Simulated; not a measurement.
# Run report: InP3 (charge +0.25), single-point calculation

The run: single-point calculation of InP3 (R-3m, 8 atoms in the cell, total charge +0.25). Method and program: DFT PBEsol, scalar-relativistic, plane waves, PAW, no spin polarisation.

The structure derives from an entry of the Crystallography Open Database. Figures and captions count atoms from 1; the log counts them from 0 in places.

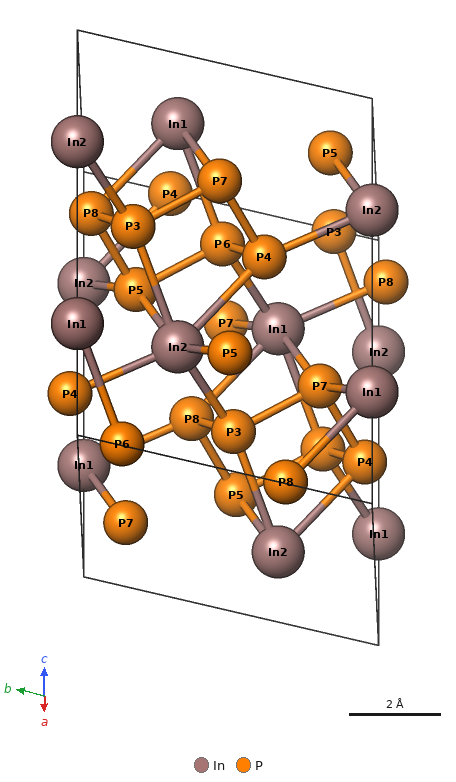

Figure 1. The structure as given in the input (ball-and-stick view of the cell 3 times as large as that of the calculation, set on its symmetry axes, seen at an oblique angle; atoms are numbered from 1 in the order of the input).

### Results in brief

```tsv
quantity	value
outcome	converged
space group (tolerance 0.01 Å)	R-3m (166)
electrons treated	55.750
free energy	−15493.9245 eV
Fermi energy	8.152 eV
gap on the k-point mesh	none (metallic)
pressure	−0.06 GPa
largest force (length of the vector)	0.160 eV/Å
hardware	2 threads of Arm Neoverse N1, 98 GiB of memory available, shared host
wall time	82 s (CPU time 2.7 min)
peak memory	0.53 GiB
```

### Input file
```yaml
crystal:
  lattice:
    - [3.7245, 2.1503410776, 3.295]
    - [-3.7245, 2.1503410776, 3.295]
    - [0.0, -4.3006821552, 3.295]
  atoms:
    - { symbol: In, position: [0.2755, 0.2755, 0.2755] }
    - { symbol: In, position: [0.7245, 0.7245, 0.7245] }
    - { symbol: P, position: [0.7963, 0.2414, 0.7963] }
    - { symbol: P, position: [0.7963, 0.7963, 0.2414] }
    - { symbol: P, position: [0.2414, 0.7963, 0.7963] }
    - { symbol: P, position: [0.2037, 0.7586, 0.2037] }
    - { symbol: P, position: [0.7586, 0.2037, 0.2037] }
    - { symbol: P, position: [0.2037, 0.2037, 0.7586] }
total_charge: 0.25
basis:
  ecutwfc: 500
  fft_grid_basis: typed
kpoints:
  mp_grid: { grid: [6, 6, 6] }
hamiltonian:
  xc: pbesol
  pseudopotentials: { kind: paw }
scf:
  occupations: { method: gaussian, width: 0.05 }
output:
  forces: true
  stress: true
  eigenvalues: true
  bader: true
  write_density: true
  volumetric_format: npy
```

Launch command:
```bash
dft run input.yaml --threads 2 --pin off --max-ram 4096MiB --backend cpu --events-out ev --progress --plain --runs-dir out
```

### Output
```
Engine: dft, aarch64-unknown-linux-gnu
Pseudopotentials: kind: paw
Pseudopotential: In, paw, valence charge 13, recommended cutoff 420 eV (normal), In.paw
Pseudopotential: P, paw, valence charge 5, recommended cutoff 420 eV (normal), P.paw
Functional definition: PBEsol
  exchange = pbesol_x
  correlation = pbesol_c
Crystal: 8 atoms, lattice volume = 158.337 Å³
Basis set: ecut = 500 eV, 4009 PW (Γ), exchange–correlation on 80×80×80 points (8 copies of the dense FFT grid, shifted against one another)
Bands: 36, of which v1, the nominal top of the filled ones, is band 28 counted from 1 (27 counted from 0)
Symmetry: 12 space group operations
Space group: R-3m (ITA 166), of the structure as read, at distance tolerance 5.4e-5 Å
k-points: 32 of 216
Non-local potential: In, projectors of the file, l = 0: 2, l = 1: 2, l = 2: 2, l = 3: 2
Non-local potential: P, projectors of the file, l = 0: 2, l = 1: 2, l = 2: 2
PAW form: soft (Blöchl's): semilocal exchange-correlation on the pseudo side does not see the compensation charge
PAW frozen core: In, regenerated for the run's functional, and the local potential with it (the file was generated under x = pbe(κ = 0.804, μ = 0.2195149727645171), c = pbe(β = 0.06672455060314922))
PAW frozen core: P, regenerated for the run's functional, and the local potential with it (the file was generated under x = pbe(κ = 0.804, μ = 0.2195149727645171), c = pbe(β = 0.06672455060314922))
PAW one-centre angular grid: In, 590 points (default); XC on 64 Gauss nodes
PAW one-centre angular grid: P, 110 points (default); XC on 64 Gauss nodes
Initial density: superposition of atomic densities (neutral atoms scaled as one to the charged cell's electrons: chi_scale 0, normalization atom), corrected by the library's trained network
Initial wavefunctions: pseudopotential atomic-orbital guess
Functional: x = pbesol(κ = 0.804, μ = 0.12345679012345678), c = pbesol(β = 0.046)
SCF iter   1: F=—  HF=-15493.990311 eV  |F-HF|=—  |Δ(HF+E_count)|=         —  Δρ=7.68e-3  dr2=1.83e-1  ethr=1.77e-3  ⟨swp⟩=9.3  Hψ=6565  notcnv=0  defer=13
preconditioner: auto → Resta (q_TF=auto, 2.293 Å⁻¹)  ε∞=4.5  [insulator: Δε(μ)=0.111 eV  Ē_g=11.780 eV  σ=0.050 eV  W_gap=0.77  n_scr=26 (ndim 8)  ℏωp=22.0 eV  f_vac=0.000  D(μ)=2.11/eV (n_scr^D=6)  ε∞_Penn≈4.5]
SCF iter   2: F=—  HF=-15493.932093 eV  |F-HF|=—  |Δ(HF+E_count)|=   5.82e-2  Δρ=2.65e-3  dr2=2.19e-2  ethr=3.28e-4  ⟨swp⟩=3.0  Hψ=2528  notcnv=0  defer=72
SCF iter   3: F=—  HF=-15493.924897 eV  |F-HF|=—  |Δ(HF+E_count)|=   7.20e-3  Δρ=7.45e-4  dr2=1.34e-3  ethr=3.93e-5  ⟨swp⟩=2.8  Hψ=2145  notcnv=0  defer=40
automatic band count: iteration 3 solves 35 bands in place of 36: the levels show a gap, and the empty bands left out lie too high to hold charge; the band table lists the bands solved (type scf.n_extra_bands for more)
SCF iter   4: F=—  HF=-15493.924490 eV  |F-HF|=—  |Δ(HF+E_count)|=   4.06e-4  Δρ=1.73e-4  dr2=3.69e-5  ethr=2.40e-6  ⟨swp⟩=6.5  Hψ=3617  notcnv=0  defer=73
automatic band count: iteration 4 solves 36 bands in place of 35: the levels no longer show a gap clear of their residuals, so the SCF keeps every band
SCF iter   5: F=—  HF=-15493.924490 eV  |F-HF|=—  |Δ(HF+E_count)|=   8.10e-7  Δρ=3.04e-5  dr2=1.67e-6  ethr=6.61e-8  ⟨swp⟩=2.6  Hψ=2091  notcnv=0  defer=73
SCF iter   6: F=—  HF=-15493.924490 eV  |F-HF|=—  |Δ(HF+E_count)|=   6.51e-7  Δρ=7.43e-6  dr2=1.12e-7  ethr=1.79e-10  ⟨swp⟩=14.0  Hψ=7529  notcnv=0
SCF iter   7: F=-15493.924490 eV  HF=-15493.924490 eV  |F-HF|=2.64e-10  |Δ(HF+E_count)|=   3.20e-8  Δρ=1.85e-6  dr2=6.38e-9  ethr=1.79e-10  ⟨swp⟩=5.0  Hψ=3727  notcnv=0
SCF 1 converged in 7 iterations: F = -15493.924490 eV  dr2 = 6.38e-9
  greatest PAW one-centre occupation: 0.983 electrons in one spin orbital (limit 2), on the In atom at site 1 (counted from 0), in its partial waves of l = 2
SCF converged after 7 iterations
Free energy (F): -15493.924490 eV
Harris-Foulkes:  -15493.924490 eV  (|F-HF|=2.64e-10)
Internal energy: -15493.922010 eV  (E = F + TS)
E sigma→0 (E₀):  -15493.923250 eV
Entropy (-TS):   -0.002480 eV (-0.310 meV/atom)
Fermi energy:    8.151761 eV
--- Per-component energies (eV) ---
  E_band       = -19.073748
  E_kinetic    = 904.184083
  E_local      = -2850.832225  (includes V_loc(G=0)·N_el)
  E_nonlocal   = 940.818914
  E_hartree    = 1100.146049
  E_xc         = -790.139006
  E_vxc        = -560.451452  (∫ρ·V_xc dr)
  E_paw        = -11493.761219  (= ΣΔE_a)
  E_vpaw       = -653.085732  (= ΣTr[D̂ρ^β])
  E_aug_tail   = 0.000017  (compensation charges beyond the density's cutoff)
  E_ewald      = -3305.087006
  E_core_change = 0.748381  (= ΣΔE_core)
  E_smearing   = -0.002480  (= −TS)
  E_closure    = -0.000000  (closes the sum)
  E_deformation_potential = 3.614904  (in the stress; not in F)
  Σ components = -15493.924490   (vs F -15493.924490, Δ=0.00e0)
--- Forces (eV/Å), atoms counted from 1 ---
  atom   1  In     0.00000000    -0.00000000    -0.10935926
  atom   2  In     0.00000000     0.00000000     0.10935926
  atom   3  P     -0.01288405     0.00743861    -0.15889104
  atom   4  P      0.00000000    -0.01487722    -0.15889104
  atom   5  P      0.01288405     0.00743861    -0.15889104
  atom   6  P      0.01288405    -0.00743861     0.15889104
  atom   7  P     -0.01288405    -0.00743861     0.15889104
  atom   8  P      0.00000000     0.01487722     0.15889104
  max |Σ_I F_I| component: 1.11e-16 eV/Å
--- Stress (GPa, compression-positive) ---
       -0.118296       0.000000      -0.000000
        0.000000      -0.118296       0.000000
        0.000000       0.000000       0.065542
  P = ⅓ Tr σ = -0.0570 GPa (-0.570 kbar)
--- Band table (eV; the first three rows and the last of 32) ---
  k-point 0: bands = ["-6.0729", "-6.0729", "-5.9352", "-5.9352", "-5.8991", "-5.8486", "-5.8313", "-5.8195", "-5.8195", "-5.7960", "-5.7960", "-3.1111", "-3.1111", "0.0775", "0.0775", "0.5564", "1.6485", "3.2989", "3.2989", "3.9560", "4.9318", "4.9318", "5.1966", "6.1575", "6.1575", "6.3242", "7.6439", "7.6439", "8.1309", "8.2281", "10.3415", "10.6532", "10.6532", "11.9827", "12.9733", "12.9733"]
  k-point 1: bands = ["-6.0953", "-6.0630", "-5.9412", "-5.9324", "-5.8686", "-5.8493", "-5.8190", "-5.8183", "-5.8052", "-5.7986", "-5.7262", "-3.3226", "-3.0807", "-0.1850", "-0.0206", "0.7583", "1.9762", "3.1012", "3.3970", "4.0290", "4.7389", "5.0160", "5.3931", "5.6363", "6.0432", "6.6231", "7.2542", "7.4632", "8.1323", "9.4081", "10.6104", "10.9357", "11.1184", "12.1633", "12.3993", "13.2061"]
  k-point 2: bands = ["-6.1084", "-6.0391", "-5.9570", "-5.9289", "-5.8616", "-5.8497", "-5.8169", "-5.8147", "-5.8054", "-5.8051", "-5.4529", "-3.7946", "-3.0145", "-0.3475", "-0.2289", "0.8018", "2.5700", "3.0767", "3.6986", "3.8307", "4.2762", "4.7921", "5.6810", "5.7638", "5.8370", "6.6203", "7.0796", "7.1451", "9.1188", "10.2540", "10.9127", "11.5808", "11.7203", "11.7436", "12.6645", "12.8648"]
  k-point 31: bands = ["-6.0148", "-5.9298", "-5.9298", "-5.9071", "-5.9071", "-5.8404", "-5.8400", "-5.8400", "-5.8127", "-5.8127", "-4.7537", "-3.5359", "-3.5359", "-1.1958", "-1.1958", "-0.0013", "1.1027", "1.2849", "4.9264", "5.4644", "5.4644", "6.5750", "6.5750", "7.3142", "8.3751", "8.3751", "8.5579", "8.5579", "9.9136", "10.0482", "10.0482", "10.3118", "10.3118", "10.4268", "10.6044", "11.3598"]
--- Bader charges: 8 sites ---
  site symbol  charge [e]  shift [e]
     0     In      0.8681     0.0013
     1     In      0.8682     0.0013
     2      P     -0.2477     0.0004
     3      P     -0.2477     0.0004
     4      P     -0.2477     0.0004
     5      P     -0.2477     0.0004
     6      P     -0.2477     0.0004
     7      P     -0.2477     0.0004
  estimated error of the sums over rays = 4.6e-4 e
```

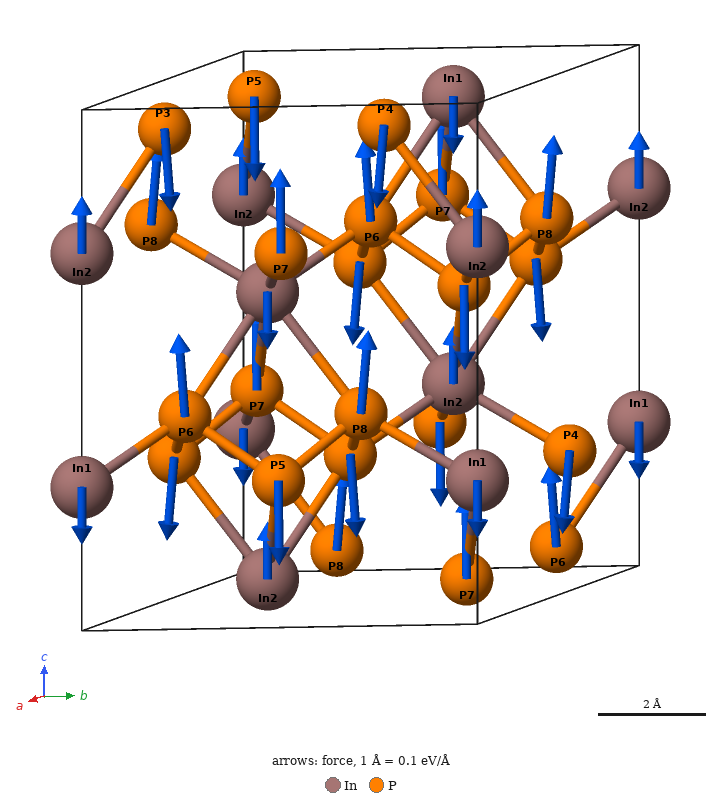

Figure 2. Forces on the atoms as blue arrows (ball-and-stick view of the cell 3 times as large as that of the calculation, set on its symmetry axes, seen slightly off an axis; atoms are numbered from 1 in the order of the input). The largest act on all 6 P atoms (0.16 eV/Å); In1, In2 (0.11 eV/Å). The geometry is not a stationary point of this energy.

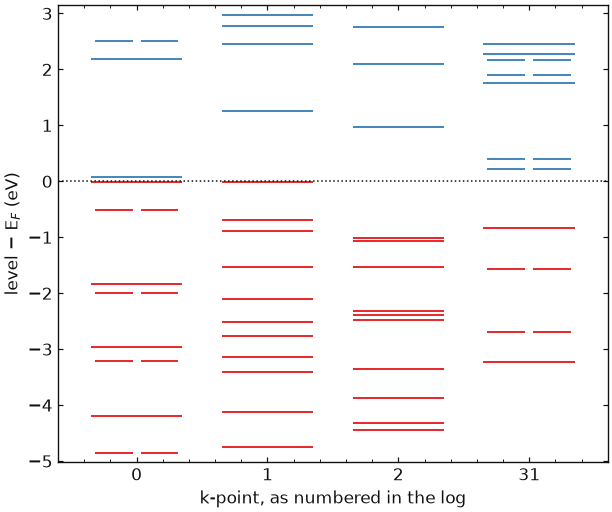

Figure 3. Kohn–Sham levels near the Fermi level (dotted) at the few k-points that the log prints; levels within 0.02 eV of each other stand side by side. The system is metallic on the full mesh.
